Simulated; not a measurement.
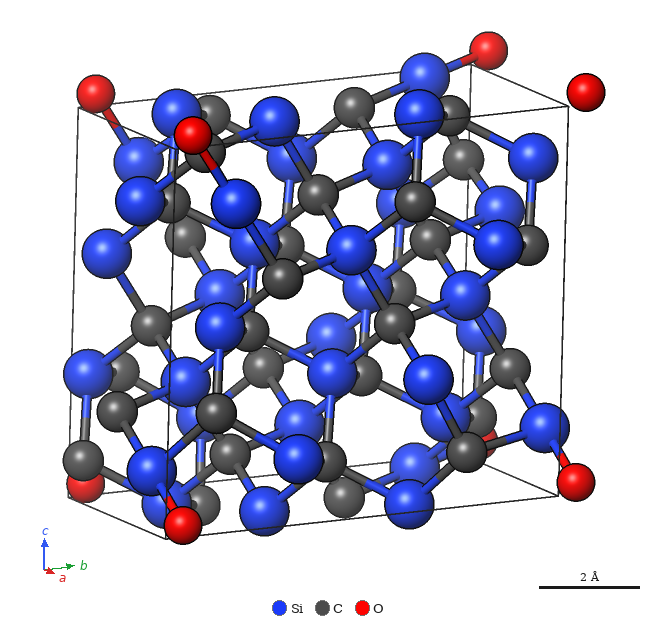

The figure gives a ball-and-stick picture of the atoms, viewed slightly off an axis. Lines trace the edges of the simulation cell.

Notes on the structure:

- Chemical formula Si$_{24}$C$_{24}$O.
- Space group: R3 (No. 146). Lattice: rhombohedral (trigonal R).
- The cell comprises 1 formula unit: 24 Si, 24 C, 1 O.
- Each C atom is coordinated by four Si in a distorted tetrahedral arrangement at about 1.8 to 2.0 Å. Around each O lie three Si in a trigonal pyramidal arrangement at about 1.8 Å.
- Within bonding distance, the neighbour counts come to Si 4 to 5 (mean 4.1).
- The bonds build a three-dimensional framework.

Provenance: a structure listed in the Materials Project, repeated into a supercell with a point defect put in. The atoms were relaxed in a fixed cell with DFT PBE, scalar-relativistic, plane waves, PAW.

Time and hardware: the PBE relaxation behind this (49 atoms in its input) took 37 s of wall time on 4 threads of Arm Neoverse N1, with a peak memory of 0.57 GiB. The host was shared, and the program was a development build.
